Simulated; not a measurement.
# CaC₂: anisotropic transport of holes

CaC₂ in the trigonal space group R3̄m; a = 3.770 Å and c = 11.558 Å. The plot compares the c axis with directions perpendicular to it, at 300 K. The bands were computed in the unnamed code with LDA on 15 × 15 × 15 k-points. Transport follows from them with one relaxation time τ for all states and with bands that stay as they are when carriers are added.

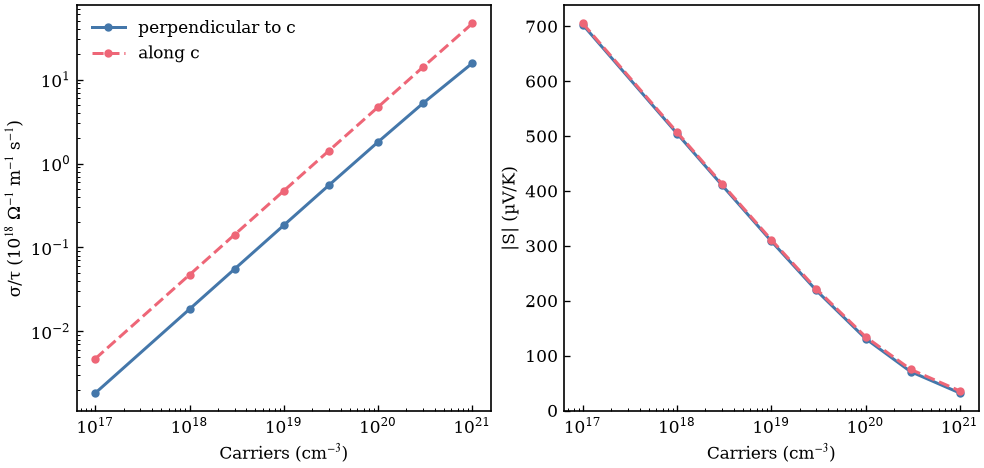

At 10²⁰ holes per cm³ σ/τ is 2.6 times as large along c as perpendicular to it, while |S| differs by 3 µV/K (131 perpendicular to c, 134 along it). That is typical of a band with unequal masses: the masses set the conductivity in each direction, while the Seebeck coefficient depends mainly on where the Fermi level lies. The ratio is that of σ/τ; a relaxation time that depends on direction would change it. The run says nothing on whether this crystal structure is the stable one.

Measured cost of this study's runs, whether or not they are used above (unnamed code, LDA, CaC2, 3 atoms, cutoff 420 eV), all on 2 threads of Arm Neoverse V1, shared host:

| run | k-mesh | dense mesh | runs | wall time |
| --- | --- | --- | --- | --- |
| SCF | 6×6×6 | – | 1 | 0.81 s |
| cell relaxation | 9×9×9 | – | 3 | 3.9 to 14 s each |
| SCF, dense-mesh levels and bands, from a saved state | 9×9×9 | 15×15×15 | 1 | 6.6 s |
| SCF and states at listed k-points, from a saved state | 9×9×9 | – | 3 | 2.7 to 4.3 s each |
